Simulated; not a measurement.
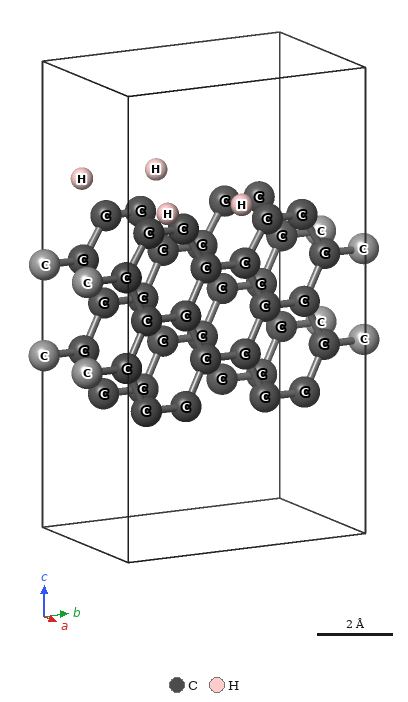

Fig. 1: The structure (ball-and-stick view of the cell of the calculation, with the vacuum cut short, seen slightly off an axis; neighbours outside the cell are drawn fainter). An atom can appear more than once, as a periodic image.

**Run report: C₂₀H, single-point calculation (part 1 of 2)**

- system: C₂₀H (slab, 42 atoms in the cell)
- method: DFT LDA, scalar-relativistic, plane waves, PAW, PAW set soft_1, no spin polarisation

The structure derives from an entry of the Crystallography Open Database.

## Input file
```yaml
crystal:
  lattice:
    - [7.2015518731, 0.0, 0.0]
    - [-3.3194130427, 7.7907812636, 0.0]
    - [0.0, 0.0, 22.791683225]
  atoms:
    - { symbol: C, position: [0.250112901, 0.1667043003, 0.1755026147] }
    - { symbol: C, position: [0.250112901, 0.6667043003, 0.1755026147] }
    - { symbol: C, position: [0.7501129009, 0.1667043003, 0.1755026147] }
    - { symbol: C, position: [0.7501129009, 0.6667043003, 0.1755026147] }
    - { symbol: C, position: [0.249887099, 0.3332956997, 0.1755026147] }
    - { symbol: C, position: [0.249887099, 0.8332956997, 0.1755026147] }
    - { symbol: C, position: [0.749887099, 0.3332956997, 0.1755026147] }
    - { symbol: C, position: [0.749887099, 0.8332956997, 0.1755026147] }
    - { symbol: C, position: [0.250112901, 0.4167043003, 0.2291325538] }
    - { symbol: C, position: [0.250112901, 0.9167043003, 0.2291325538] }
    - { symbol: C, position: [0.7501129009, 0.4167043003, 0.2291325538] }
    - { symbol: C, position: [0.7501129009, 0.9167043003, 0.2291325538] }
    - { symbol: C, position: [0.249887099, 0.0832956997, 0.2291325538] }
    - { symbol: C, position: [0.2498870991, 0.5832956997, 0.2291325538] }
    - { symbol: C, position: [0.749887099, 0.0832956997, 0.2291325538] }
    - { symbol: C, position: [0.749887099, 0.5832956997, 0.2291325538] }
    - { symbol: C, position: [0.2500458055, 0.1676520614, 0.2827258575] }
    - { symbol: C, position: [0.2500458055, 0.6676520614, 0.2827258575] }
    - { symbol: C, position: [0.7500458055, 0.1676520614, 0.2827258575] }
    - { symbol: C, position: [0.7500458055, 0.6676520614, 0.2827258575] }
    - { symbol: C, position: [0.2499541945, 0.3323479386, 0.2827258575] }
    - { symbol: C, position: [0.2499541945, 0.8323479386, 0.2827258575] }
    - { symbol: C, position: [0.7499541945, 0.3323479386, 0.2827258575] }
    - { symbol: C, position: [0.7499541945, 0.8323479386, 0.2827258575] }
    - { symbol: C, position: [0.2500622594, 0.4183368654, 0.3365410697] }
    - { symbol: C, position: [0.2500622594, 0.9183368654, 0.3365410697] }
    - { symbol: C, position: [0.7500622594, 0.4183368654, 0.3365410697] }
    - { symbol: C, position: [0.7500622594, 0.9183368654, 0.3365410697] }
    - { symbol: C, position: [0.2499377406, 0.0816631346, 0.3365410697] }
    - { symbol: C, position: [0.2499377406, 0.5816631346, 0.3365410697] }
    - { symbol: C, position: [0.7499377406, 0.0816631346, 0.3365410697] }
    - { symbol: C, position: [0.7499377406, 0.5816631346, 0.3365410697] }
    - { symbol: C, position: [0.2501903787, 0.1771682769, 0.3857408485] }
    - { symbol: C, position: [0.2501903787, 0.6771682769, 0.3857408485] }
    - { symbol: C, position: [0.7501903787, 0.1771682769, 0.3857408485] }
    - { symbol: C, position: [0.7501903787, 0.6771682769, 0.3857408485] }
    - { symbol: C, position: [0.2498096213, 0.3228317231, 0.3857408485] }
    - { symbol: C, position: [0.2498096213, 0.8228317231, 0.3857408485] }
    - { symbol: C, position: [0.7498096213, 0.3228317231, 0.3857408485] }
    - { symbol: C, position: [0.7498096213, 0.8228317231, 0.3857408485] }
    - { symbol: H, position: [0.9998096213, 0.166368758, 0.4195251018] }
    - { symbol: H, position: [0.9998096213, 0.4792946882, 0.4195251018] }
basis:
  ecutwfc: 420
kpoints:
  mp_grid: { grid: [4, 4, 1] }
hamiltonian:
  xc: lda
  pseudopotentials: { kind: paw, paw: { folder: soft_1 } }
scf:
  occupations: { method: gaussian, width: 0.05 }
output:
  forces: true
  eigenvalues: true
  write_density: true
  write_potential: true
  elf: true
  volumetric_format: npy
efield:
  axis: 3
  dipole_correction: true
  ramp_width: 0.04
```

Run as:
```bash
dft run input.yaml --threads 4 --pin off --max-ram 12288MiB --backend cpu --events-out ev --progress --plain --runs-dir out
```

## The program's output
```
Warning: [file] the record states the generating functional pbe (its physics header spells it `PBE`), which answers neither for hamiltonian.xc's functional nor for the lda family's — results may be inconsistent (PPs are generated against a specific XC)
Warning: [file] the record states the generating functional pbe (its physics header spells it `PBE`), which answers neither for hamiltonian.xc's functional nor for the lda family's — results may be inconsistent (PPs are generated against a specific XC)
Engine: dft, aarch64-unknown-linux-gnu
Pseudopotentials: kind: paw
Pseudopotential: C, paw, valence charge 4, recommended cutoff 420 eV (normal), [file]
Pseudopotential: H, paw, valence charge 1, recommended cutoff 420 eV (normal), [file]
Functional definition: SPW92
  exchange = slater_x
  correlation = pw_c
Crystal: 42 atoms, lattice volume = 1278.744 Å³
Basis set: ecut = 420 eV, 24933 PW (Γ)
Bands: 123, of which v1, the nominal top of the filled ones, is band 81 counted from 1 (80 counted from 0)
Symmetry: 1 space group operations
Space group: P1 (ITA 1), of the structure as read, at distance tolerance 1.1e-4 Å
k-points: 10 of 16 (time reversal used)
Non-local potential: C, projectors of the file, l = 0: 2, l = 1: 2, l = 2: 1
Non-local potential: H, projectors of the file, l = 0: 2, l = 1: 1
PAW form: soft (Blöchl's): semilocal exchange-correlation on the pseudo side does not see the compensation charge
PAW frozen core: C, regenerated for the run's functional, and the local potential with it (the file was generated under x = pbe(κ = 0.804, μ = 0.2195149727645171), c = pbe(β = 0.06672455060314922))
PAW one-centre angular grid: C, 110 points (default); XC on 64 Gauss nodes
PAW one-centre angular grid: H, 110 points (default); XC on 64 Gauss nodes
Initial wavefunctions: pseudopotential atomic-orbital guess
Functional: x = slater, c = lda
SCF iter   1: F=—  HF=-9734.346949 eV  |F-HF|=—  |Δ(HF+E_count)|=         —  Δρ=7.33e-2  dr2=7.18e1  ethr=3.10e-3  p=-0.000 e·Å  D=-4.57e-7 V/Å  ΔV_dip=0.00 eV  dr2_dipole=4.44e-1  V_vac-E_F(+/−)=8.40/8.40 eV  ⟨swp⟩=7.1  Hψ=6236  notcnv=0  defer=196
efield: sawtooth ramp at fractional position 0.7775 (placed from the atoms, in the widest stretch of the axis that holds none; the zero of the levels goes with the place), width 0.0400; the density the first Hamiltonian is built on has a dipole p = -0.000 e·Å; the dipole correction subtracts the counter field D = -4.57e-7 V/Å, which shifts the + side's vacuum level by +0.00 eV against the − side's; the planar-averaged density in the ramp window peaks in size at 1.2e-6 e/Å³
preconditioner: auto → LDOS  [metal: Δε(μ)=0.034 eV  Ē_g=14.469 eV  σ=0.050 eV  W_gap=0.36  n_scr=162 (ndim 8)  ℏωp=13.2 eV  f_vac=0.632  D(μ)=7.22/eV (n_scr^D=24)  β→1.0]
SCF iter   2: F=—  HF=-9712.238905 eV  |F-HF|=—  |Δ(HF+E_count)|=    2.21e1  Δρ=3.35e-2  dr2=1.58e1  ethr=3.10e-3  p=0.402 e·Å  D=5.69e-2 V/Å  ΔV_dip=-1.30 eV  dr2_dipole=9.43e-2  V_vac-E_F(+/−)=5.05/6.35 eV  ⟨swp⟩=4.0  Hψ=3152  notcnv=0  defer=351
SCF iter   3: F=—  HF=-9706.514260 eV  |F-HF|=—  |Δ(HF+E_count)|=    5.72e0  Δρ=5.71e-3  dr2=9.12e-1  ethr=3.10e-3  p=0.249 e·Å  D=3.52e-2 V/Å  ΔV_dip=-0.80 eV  dr2_dipole=1.63e-2  V_vac-E_F(+/−)=6.08/6.88 eV  ⟨swp⟩=3.0  Hψ=2437  notcnv=0  defer=346
SCF iter   4: F=—  HF=-9706.323008 eV  |F-HF|=—  |Δ(HF+E_count)|=   1.91e-1  Δρ=2.86e-3  dr2=1.99e-1  ethr=5.63e-4  p=0.259 e·Å  D=3.67e-2 V/Å  ΔV_dip=-0.84 eV  dr2_dipole=1.77e-4  V_vac-E_F(+/−)=5.85/6.68 eV  ⟨swp⟩=3.4  Hψ=1638  notcnv=0  defer=346
SCF iter   5: F=—  HF=-9706.279751 eV  |F-HF|=—  |Δ(HF+E_count)|=   4.33e-2  Δρ=7.32e-4  dr2=1.22e-2  ethr=1.23e-4  p=0.253 e·Å  D=3.58e-2 V/Å  ΔV_dip=-0.82 eV  dr2_dipole=1.15e-3  V_vac-E_F(+/−)=5.86/6.67 eV  ⟨swp⟩=2.1  Hψ=1981  notcnv=0  defer=349
SCF iter   6: F=—  HF=-9706.278911 eV  |F-HF|=—  |Δ(HF+E_count)|=   8.40e-4  Δρ=2.68e-4  dr2=1.81e-3  ethr=7.54e-6  p=0.245 e·Å  D=3.46e-2 V/Å  ΔV_dip=-0.79 eV  dr2_dipole=1.57e-4  V_vac-E_F(+/−)=5.86/6.65 eV  ⟨swp⟩=2.0  Hψ=1574  notcnv=0  defer=349
SCF iter   7: F=—  HF=-9706.278983 eV  |F-HF|=—  |Δ(HF+E_count)|=   7.26e-5  Δρ=1.23e-4  dr2=2.91e-4  ethr=1.12e-6  p=0.242 e·Å  D=3.42e-2 V/Å  ΔV_dip=-0.78 eV  dr2_dipole=7.46e-6  V_vac-E_F(+/−)=5.86/6.64 eV  ⟨swp⟩=2.0  Hψ=1511  notcnv=0  defer=349
SCF iter   8: F=—  HF=-9706.278998 eV  |F-HF|=—  |Δ(HF+E_count)|=   1.46e-5  Δρ=4.66e-5  dr2=4.59e-5  ethr=1.79e-7  p=0.240 e·Å  D=3.40e-2 V/Å  ΔV_dip=-0.78 eV  dr2_dipole=2.92e-7  V_vac-E_F(+/−)=5.86/6.63 eV  ⟨swp⟩=2.0  Hψ=1555  notcnv=0  defer=349
SCF iter   9: F=—  HF=-9706.279058 eV  |F-HF|=—  |Δ(HF+E_count)|=   6.04e-5  Δρ=1.97e-5  dr2=9.89e-6  ethr=2.84e-8  p=0.240 e·Å  D=3.39e-2 V/Å  ΔV_dip=-0.77 eV  dr2_dipole=1.23e-8  V_vac-E_F(+/−)=5.86/6.63 eV  ⟨swp⟩=2.0  Hψ=1234  notcnv=0  defer=349
SCF iter  10: F=—  HF=-9706.279061 eV  |F-HF|=—  |Δ(HF+E_count)|=   3.08e-6  Δρ=1.07e-5  dr2=3.10e-6  ethr=6.10e-9  p=0.239 e·Å  D=3.38e-2 V/Å  ΔV_dip=-0.77 eV  dr2_dipole=3.57e-9  V_vac-E_F(+/−)=5.86/6.63 eV  ⟨swp⟩=2.0  Hψ=1460  notcnv=0  defer=349
SCF iter  11: F=—  HF=-9706.279062 eV  |F-HF|=—  |Δ(HF+E_count)|=   5.62e-7  Δρ=6.13e-6  dr2=9.75e-7  ethr=1.92e-9  p=0.239 e·Å  D=3.38e-2 V/Å  ΔV_dip=-0.77 eV  dr2_dipole=3.50e-9  V_vac-E_F(+/−)=5.86/6.63 eV  ⟨swp⟩=2.0  Hψ=1443  notcnv=0  defer=349
SCF iter  12: F=—  HF=-9706.279062 eV  |F-HF|=—  |Δ(HF+E_count)|=   4.19e-7  Δρ=2.90e-6  dr2=2.00e-7  ethr=6.02e-10  p=0.239 e·Å  D=3.38e-2 V/Å  ΔV_dip=-0.77 eV  dr2_dipole=1.12e-10  V_vac-E_F(+/−)=5.86/6.63 eV  ⟨swp⟩=2.0  Hψ=1303  notcnv=0  defer=349
SCF iter  13: F=-9706.279063 eV  HF=-9706.279062 eV  |F-HF|=4.35e-8  |Δ(HF+E_count)|=   1.97e-7  Δρ=1.31e-6  dr2=3.75e-8  ethr=6.17e-11  p=0.239 e·Å  D=3.38e-2 V/Å  ΔV_dip=-0.77 eV  dr2_dipole=2.63e-10  V_vac-E_F(+/−)=5.86/6.63 eV  ⟨swp⟩=38.9  Hψ=14945  notcnv=0
SCF 1 converged in 13 iterations: F = -9706.279063 eV  dr2 = 3.75e-8
  greatest PAW one-centre occupation: 0.685 electrons in one spin orbital (limit 2), on the C atom at site 36 (counted from 0), in its partial waves of l = 0
```

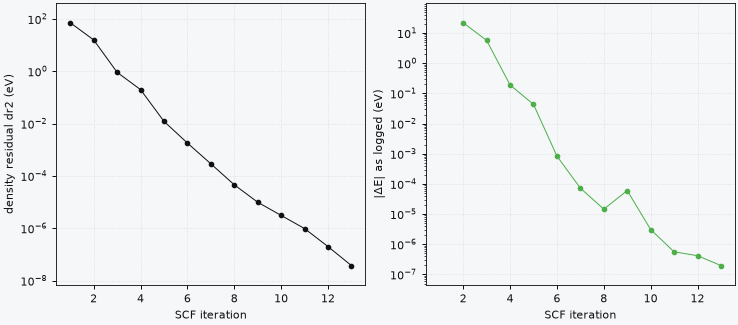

Fig. 2: Convergence of the self-consistent field: density residual dr2 and size of the energy change against the SCF iteration. The residual falls at every step.

```
WARN: The output density's exchange-correlation potential varies sharply where the density is thin. Do not read a vacuum level from v_tot or v_xc, or from such a field of the output density. On a cell that repeats whose density bears no net charge and no dipole along the vacuum's axis use v_es (v_loc + v_h of the components); under efield.dipole_correction with no amplitude use v_es + v_field, which holds any external_charges[].barrier, or the levels of the report's work_function block, which leave it out; under a non-zero efield.amplitude the vacuum is tilted and has no level; on a cell that repeats and bears such a dipole with no correction it is tilted too, and efield.dipole_correction with no amplitude gives each side of its ramp a level where efield: is served; in a cell that repeats whose density bears a net charge (total_charge, or a fill off its count) it is curved and has none; of a slab under crystal.periodic whose density bears no net charge use v_es, which has a level on each side, short of where the two are joined; of another it falls or rises all the way out and has none; of a slab beside external_charges read slab_vacuum_level instead, which it has where they leave it neutral. The grid or the basis barely resolves most such structure, and the values can differ between equally converged runs; as a rule a tighter scf.convergence.dr2_threshold does not remove it. Where the density itself ripples (under the LDA too) a higher basis.ecutwfc lessens it. The files hold the spikes' plane waves up to the density's cutoff. Files: v_tot_of_output_density and the like, and their columns of v_z.tsv (output.write_potential); v_xc_of_output_density and the like, and their columns of v_comp_z.tsv (output.write_potential_components). Measured: with its Gaussian average of σ = 0.25 Å subtracted twice, the exchange-correlation potential is over 0.1 eV at 413 of the grid points where the equally averaged density (valence and model cores) is under 1e-3 e/Å³, and 0.349 eV at the most among them, at an averaged density of 5.0e-5 e/Å³. The input density's (outcome.potential() and, of a run that writes arrays, v_tot and v_xc) is over 0.1 eV, so measured, at 450 points of its own thin density, 0.347 eV at the most. See output.write_potential in the manual, Limitations
SCF converged after 13 iterations
Free energy (F): -9706.279063 eV
Harris-Foulkes:  -9706.279062 eV  (|F-HF|=4.35e-8)
Internal energy: -9706.268394 eV  (E = F + TS)
E sigma→0 (E₀):  -9706.273728 eV
Entropy (-TS):   -0.010669 eV (-0.254 meV/atom)
Fermi energy:    -2.779201 eV
Dipole field:    D = 0.033843 V/Å  (p = 0.239163 e·Å, saw-weighted, corrected)
Work function:   Φ+ = 5.8598 eV   Φ− = 6.6312 eV
Levels:          The Fermi level and band energies are counted from a zero that moves with the ramp; work functions are not
--- Per-component energies (eV) ---
  E_band       = -1743.482018
  E_kinetic    = 3508.541806
  E_local      = -91585.180878  (includes V_loc(G=0)·N_el)
  E_nonlocal   = 992.580735
  E_hartree    = 43981.480814
  E_xc         = -1843.576123
  E_vxc        = -2278.305531  (∫ρ·V_xc dr)
  E_paw        = -3704.016870  (= ΣΔE_a)
  E_vpaw       = -345.835054  (= ΣTr[D̂ρ^β])
  E_aug_tail   = -0.000670  (compensation charges beyond the density's cutoff)
  E_efield     = 0.004047  (sawtooth field / dipole correction)
  E_vefield    = 1.743331  (∫n·V_field dr)
  E_ewald      = 38941.385447
  E_core_change = 2.513299  (= ΣΔE_core)
  E_smearing   = -0.010669  (= −TS)
  E_closure    = -0.000000  (closes the sum)
  Σ components = -9706.279063   (vs F -9706.279063, Δ=0.00e0)
```

The LDA single point behind this (42 atoms in its input) took 2 min of wall time on 4 threads of Arm Neoverse N1, with a peak memory of 3.3 GiB. The host was shared, and the program was a development build.
